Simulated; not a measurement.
# Thermal expansion of CaS

Oldhamite (CaS), cubic, space group Fm3̄m (No. 225), with a = 5.787 Å. Computed with RPBE phonons from the program in the quasi-harmonic approximation.

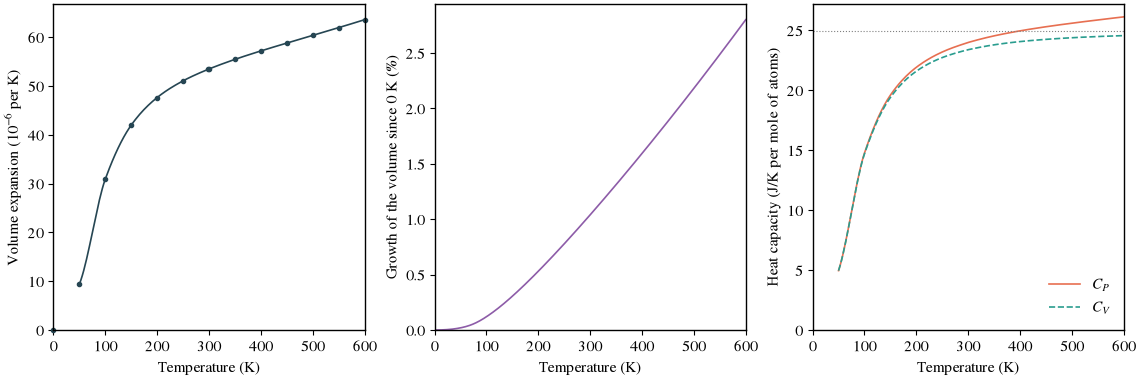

At 300 K the volume grows by 53.5 × 10⁻⁶ per kelvin, which is 17.8 × 10⁻⁶ for a length. From 0 to 600 K the volume grows by 2.80 % in all. At 600 K the heat capacity at constant pressure exceeds that at constant volume by 1.6 J/K per mole of atoms. The quasi-harmonic approximation behind this lets the phonons depend on the volume and on nothing else, which fails near melting.

Measured cost: 8.5 min on 4 threads of Arm Neoverse V2, shared host (DFPT phonons and thermal expansion, RPBE, CaS, 2 atoms, k-mesh 8×8×8, cutoff 487.2 eV, q-mesh 4×4×4).
